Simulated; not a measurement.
# Single-point calculation, with input and output: TiSi2

System: TiSi2 (Pm, 12 atoms in the cell).
Method: DFT PBE, scalar-relativistic, plane waves, PAW, no spin polarisation.

The structure derives from a Materials Project entry. It belongs to a series of runs on one base structure; here: the crystal above the cut slid by 0.2 of the vector 0 a1 + 1 a2 (3.579 Å). Figures and captions count atoms from 1; the log counts them from 0 in places.

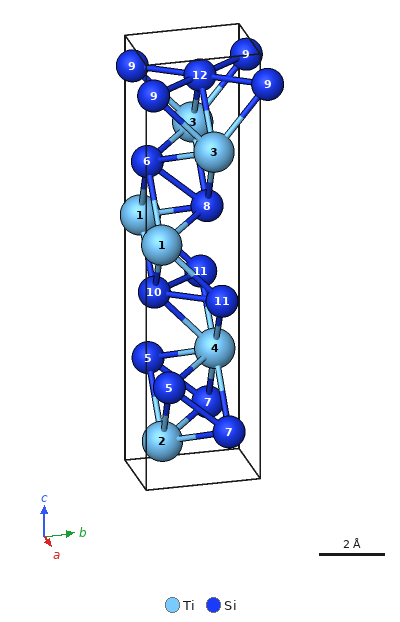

The structure as given in the input (ball-and-stick view of the cell of the calculation, seen slightly off an axis; atoms are numbered from 1 in the order of the input).

## Input
```yaml
crystal:
  lattice:
    - [-3.5476078545, 0.0, 0.0]
    - [0.0, 0.0, -3.5792221412]
    - [0.0, -13.5606857561, -0.7158444282]
  atoms:
    - { symbol: Ti, position: [0.0, 0.1353362104, 0.5733189479] }
    - { symbol: Ti, position: [0.5, 0.2353362104, 0.0733189479] }
    - { symbol: Ti, position: [1.0, 0.5940637896, 0.7796810521] }
    - { symbol: Ti, position: [0.5, 0.6940637896, 0.2796810521] }
    - { symbol: Si, position: [0.0, 0.2028704951, 0.2356475243] }
    - { symbol: Si, position: [0.5, 0.1028704951, 0.7356475243] }
    - { symbol: Si, position: [0.0, 0.7265295049, 0.1173524757] }
    - { symbol: Si, position: [0.5, 0.6265295049, 0.6173524757] }
    - { symbol: Si, position: [1.0, 0.0647343728, 0.9263281361] }
    - { symbol: Si, position: [0.5, 0.1647343728, 0.4263281361] }
    - { symbol: Si, position: [1.0, 0.6646656272, 0.4266718639] }
    - { symbol: Si, position: [0.5, 0.5646656272, 0.9266718639] }
basis:
  ecutwfc: 420
kpoints:
  mp_grid: { grid: [13, 13, 4] }
hamiltonian:
  xc: pbe
scf:
  occupations: { method: gaussian, width: 0.15 }
output:
  forces: true
  stress: true
  eigenvalues: true
  write_density: true
  write_potential: true
  elf: true
  volumetric_format: npy
```

Hardware: 2 threads of Intel Xeon @ 2.50GHz (Skylake/Cascade Lake), 189 GiB of memory available, shared host.

Command:
```bash
dft run input.yaml --threads 2 --pin off --max-ram 5120MiB --backend cpu --events-out ev --progress --plain --runs-dir out
```

## Log
```
Engine: dft, x86_64-unknown-linux-gnu
Pseudopotentials: kind: paw
Pseudopotential: Ti, paw, valence charge 12, recommended cutoff 420 eV (normal), Ti.paw
Pseudopotential: Si, paw, valence charge 4, recommended cutoff 420 eV (normal), Si.paw
Functional definition: PBE
  parameter kappa = 0.804
  parameter beta = 0.06672455060314922
  exchange = pbe_x(kappa = kappa, mu = beta*pi^2/3)
  correlation = pbe_c(beta = beta)
Crystal: 12 atoms, lattice volume = 172.189 Å³
Basis set: ecut = 420 eV, 3339 PW (Γ), exchange–correlation on 48×48×192 points (8 copies of the dense FFT grid, shifted against one another)
Bands: 52, of which v1, the nominal top of the filled ones, is band 40 counted from 1 (39 counted from 0)
Symmetry: 2 space group operations
Space group: Pm (ITA 6), of the structure as read, at distance tolerance 5.6e-5 Å
k-points: 189 of 676 (time reversal used)
Non-local potential: Ti, projectors of the file, l = 0: 3, l = 1: 2, l = 2: 3, l = 3: 1
Non-local potential: Si, projectors of the file, l = 0: 2, l = 1: 2, l = 2: 2
PAW form: soft (Blöchl's): semilocal exchange-correlation on the pseudo side does not see the compensation charge
PAW one-centre angular grid: Ti, 590 points (default); XC on 64 Gauss nodes
PAW one-centre angular grid: Si, 110 points (default); XC on 64 Gauss nodes
Initial density: superposition of atomic densities (neutral atoms: chi_scale 0, normalization atom), corrected by the library's trained network
Initial wavefunctions: pseudopotential atomic-orbital guess
Functional: x = pbe(κ = 0.804, μ = 0.2195149727645171), c = pbe(β = 0.06672455060314922)
SCF iter   1: F=—  HF=-15091.058252 eV  |F-HF|=—  |Δ(HF+E_count)|=         —  Δρ=7.32e-3  dr2=7.24e-1  ethr=1.77e-3  ⟨swp⟩=6.8  Hψ=43230  notcnv=0
preconditioner: auto → Kerker (q_TF=auto, 2.401 Å⁻¹)  [metal: Δε(μ)=0.006 eV  Ē_g=6.305 eV  σ=0.150 eV  W_gap=0.02  n_scr=38 (ndim 8)  ℏωp=19.6 eV  f_vac=0.000  D(μ)=3.10/eV (n_scr^D=12)]
SCF iter   2: F=—  HF=-15091.038119 eV  |F-HF|=—  |Δ(HF+E_count)|=   2.01e-2  Δρ=3.62e-3  dr2=3.04e-1  ethr=9.06e-4  ⟨swp⟩=1.0  Hψ=11340  notcnv=0
SCF iter   3: F=—  HF=-15091.026871 eV  |F-HF|=—  |Δ(HF+E_count)|=   1.12e-2  Δρ=8.97e-4  dr2=1.41e-2  ethr=3.80e-4  ⟨swp⟩=1.0  Hψ=9176  notcnv=0
SCF iter   4: F=—  HF=-15091.025984 eV  |F-HF|=—  |Δ(HF+E_count)|=   8.87e-4  Δρ=3.26e-4  dr2=1.28e-3  ethr=1.76e-5  ⟨swp⟩=1.8  Hψ=9618  notcnv=0
SCF iter   5: F=—  HF=-15091.025898 eV  |F-HF|=—  |Δ(HF+E_count)|=   8.61e-5  Δρ=9.90e-5  dr2=4.07e-5  ethr=1.59e-6  ⟨swp⟩=2.0  Hψ=10675  notcnv=0
SCF iter   6: F=—  HF=-15091.025964 eV  |F-HF|=—  |Δ(HF+E_count)|=   6.60e-5  Δρ=2.72e-5  dr2=3.87e-6  ethr=5.09e-8  ⟨swp⟩=2.0  Hψ=12201  notcnv=0  defer=3
SCF iter   7: F=—  HF=-15091.025964 eV  |F-HF|=—  |Δ(HF+E_count)|=   2.61e-7  Δρ=5.59e-6  dr2=1.66e-7  ethr=4.84e-9  ⟨swp⟩=2.4  Hψ=15170  notcnv=0  defer=3
SCF iter   8: F=-15091.025964 eV  HF=-15091.025964 eV  |F-HF|=7.90e-9  |Δ(HF+E_count)|=   1.16e-8  Δρ=1.45e-6  dr2=9.19e-9  ethr=1.25e-10  ⟨swp⟩=15.2  Hψ=63930  notcnv=0
SCF 1 converged in 8 iterations: F = -15091.025964 eV  dr2 = 9.19e-9
  greatest PAW one-centre occupation: 0.999 electrons in one spin orbital (limit 2), on the Ti atom at site 3 (counted from 0), in its partial waves of l = 0
SCF converged after 8 iterations
Free energy (F): -15091.025964 eV
Harris-Foulkes:  -15091.025964 eV  (|F-HF|=7.90e-9)
Internal energy: -15090.990587 eV  (E = F + TS)
E sigma→0 (E₀):  -15091.008275 eV
Entropy (-TS):   -0.035377 eV (-2.948 meV/atom)
Fermi energy:    12.724453 eV
--- Per-component energies (eV) ---
  E_band       = -460.626486
  E_kinetic    = 1439.818987
  E_local      = -4172.734302  (includes V_loc(G=0)·N_el)
  E_nonlocal   = 238.248653
  E_hartree    = 1811.029876
  E_xc         = -846.087825
  E_vxc        = -881.801778  (∫ρ·V_xc dr)
  E_paw        = -8294.039278  (= ΣΔE_a)
  E_vpaw       = -706.217400  (= ΣTr[D̂ρ^β])
  E_aug_tail   = 0.000563  (compensation charges beyond the density's cutoff)
  E_ewald      = -5267.227262
  E_smearing   = -0.035377  (= −TS)
  E_closure    = 0.000000  (closes the sum)
  Σ components = -15091.025964   (vs F -15091.025964, Δ=0.00e0)
--- Forces (eV/Å), atoms counted from 1 ---
  atom   1  Ti     0.00000000     0.03679970     0.04939428
  atom   2  Ti     0.00000000    -2.39126440     2.21487960
  atom   3  Ti     0.00000000     0.13475816    -0.34765051
  atom   4  Ti     0.00000000    -0.00476516     0.01036856
  atom   5  Si     0.00000000     0.08262411     0.05307440
  atom   6  Si     0.00000000    -0.11405319    -0.06678202
  atom   7  Si     0.00000000     0.15297883     0.13171564
  atom   8  Si     0.00000000    -0.01143356    -0.02313750
  atom   9  Si     0.00000000     0.00186490    -0.77844866
  atom  10  Si     0.00000000    -0.01265278    -0.04049488
  atom  11  Si     0.00000000    -0.02523518     0.04102225
  atom  12  Si     0.00000000     2.15038625    -1.24394437
  max |Σ_I F_I| component: 7.68e-6 eV/Å
--- Stress (GPa, compression-positive) ---
       -0.007557      -0.000000      -0.000000
       -0.000000       4.252640      -5.708818
       -0.000000      -5.708818       2.433196
  P = ⅓ Tr σ = 2.2261 GPa (22.261 kbar)
--- Band table (eV; the first three rows and the last of 189) ---
  k-point 0: bands = ["-44.0959", "-44.0902", "-44.0596", "-43.8988", "-20.4326", "-20.4160", "-20.4102", "-20.4012", "-20.3956", "-20.3905", "-20.3840", "-20.3673", "-20.3211", "-20.2569", "-20.2409", "-20.1803", "-0.2228", "0.3083", "0.8408", "2.0039", "4.2633", "6.2347", "7.3871", "9.3997", "9.5857", "9.6711", "9.6942", "9.8165", "9.9076", "10.2145", "10.2522", "10.2813", "10.6238", "10.6547", "10.7325", "10.8316", "10.8707", "11.7612", "12.4069", "13.1508", "13.2178", "13.4235", "13.5457", "13.5788", "13.6439", "13.6554", "14.1056", "14.1061", "14.4897", "14.8018", "14.8272", "15.1931"]
  k-point 1: bands = ["-44.0959", "-44.0902", "-44.0596", "-43.8988", "-20.4325", "-20.4162", "-20.4102", "-20.4012", "-20.3956", "-20.3905", "-20.3840", "-20.3673", "-20.3210", "-20.2569", "-20.2409", "-20.1803", "-0.1783", "0.1647", "1.0546", "1.8271", "4.5066", "5.7785", "7.8818", "9.3100", "9.5177", "9.6324", "9.6921", "9.8171", "9.9065", "10.0385", "10.2179", "10.2793", "10.4609", "10.6297", "10.7474", "10.8543", "11.2502", "11.7816", "12.3539", "13.1531", "13.2155", "13.4893", "13.5328", "13.5485", "13.5871", "13.6504", "13.9553", "14.1991", "14.4824", "14.8614", "14.9729", "15.0554"]
  k-point 2: bands = ["-44.0959", "-44.0902", "-44.0596", "-43.8988", "-20.4324", "-20.4163", "-20.4102", "-20.4012", "-20.3956", "-20.3905", "-20.3840", "-20.3672", "-20.3210", "-20.2569", "-20.2409", "-20.1803", "-0.0784", "-0.0019", "1.4296", "1.4636", "5.0668", "5.0985", "8.6121", "8.7621", "9.4779", "9.6085", "9.6928", "9.8177", "9.9054", "9.9475", "10.2201", "10.2800", "10.4354", "10.6087", "10.7692", "10.8309", "11.5090", "11.7886", "12.2904", "13.1559", "13.2121", "13.4273", "13.5455", "13.5815", "13.6356", "13.6568", "13.7475", "14.2518", "14.5734", "14.8667", "15.0835", "15.1791"]
  k-point 188: bands = ["-44.0883", "-44.0830", "-44.0530", "-43.8918", "-20.4667", "-20.4567", "-20.4532", "-20.4454", "-20.4437", "-20.4287", "-20.3959", "-20.3751", "-20.3315", "-20.2983", "-20.2713", "-20.2013", "3.7350", "3.7796", "4.2504", "4.3158", "4.9521", "5.0711", "5.1921", "5.3913", "6.4517", "6.6325", "6.8018", "6.9106", "8.4876", "8.5738", "8.9845", "9.1320", "9.2525", "9.4187", "9.5042", "9.5791", "10.2489", "10.3343", "10.7039", "11.1310", "14.0324", "14.2459", "14.3689", "14.4341", "14.5267", "14.5785", "14.5923", "14.6519", "14.8180", "14.9873", "15.2930", "15.3502"]
```

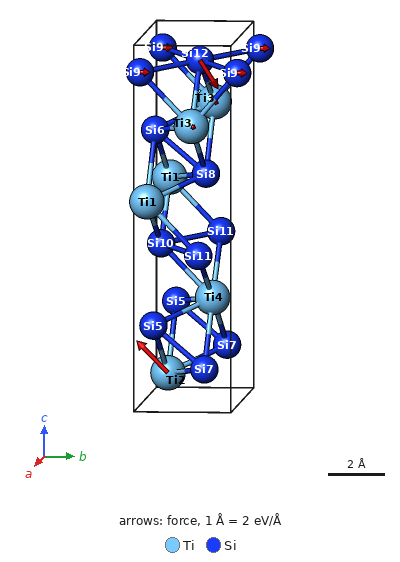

Forces on the atoms as red arrows (ball-and-stick view of the cell of the calculation, seen slightly off an axis; atoms are numbered from 1 in the order of the input); the smallest are left out. The largest act on Ti2 (3.26 eV/Å); Si12 (2.48 eV/Å). The geometry is not a stationary point of this energy.

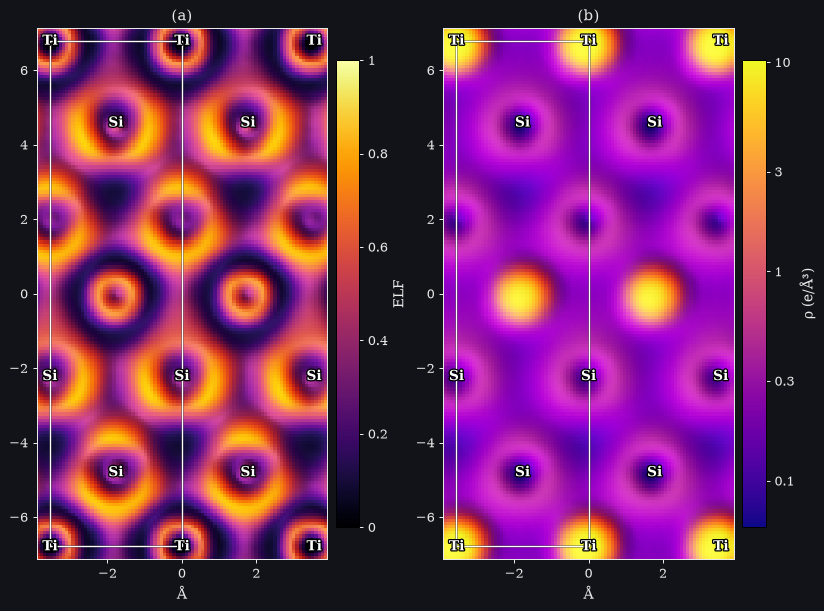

(a) ELF; (b) valence electron density on the (100) plane of the conventional cell. The section cuts through Ti and Si sites. Away from the nuclei the density in this plane falls to 0.1 e/Å³ at its lowest. The strong features right at Ti lie inside the PAW spheres (semicore, d or f shells) and say nothing about bonding. Core electrons are frozen (PAW), so the fields are smoothed inside the atomic spheres.

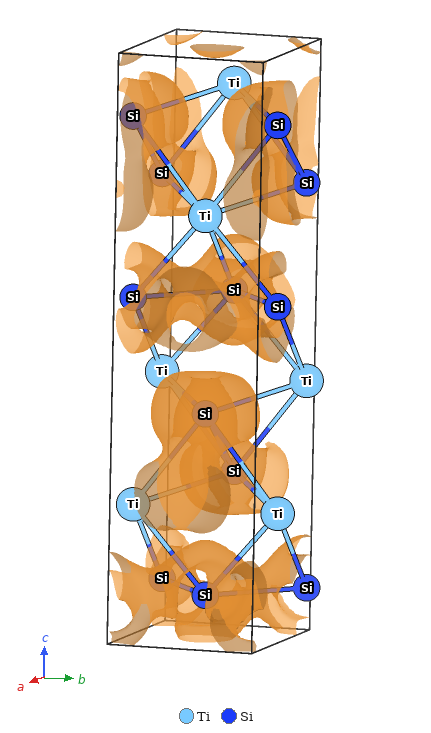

Isosurface of the ELF at 0.65 (orange), seen slightly off an axis. Only the valence region is drawn (cores and ρ < 0.01 e/Å³ removed). Sticks mark near contacts. The outline is the cell set on symmetry axes. Profiles from the grid: Ti–Si (2.26 Å): the ELF is about 0.50 at the midpoint. Si–Si (2.40 Å): the ELF peaks at about 0.75 between the atoms, which marks a shared electron pair.

## Summary

- outcome: converged
- space group (tolerance 0.01 Å): Pm (6)
- electrons treated: 80
- free energy: −15091.0260 eV
- Fermi energy: 12.724 eV
- gap on the k-point mesh: none (metallic)
- pressure: 2.23 GPa
- largest force (length of the vector): 3.259 eV/Å
- wall time: 3.1 min (CPU time 6 min)
- peak memory: 1.3 GiB
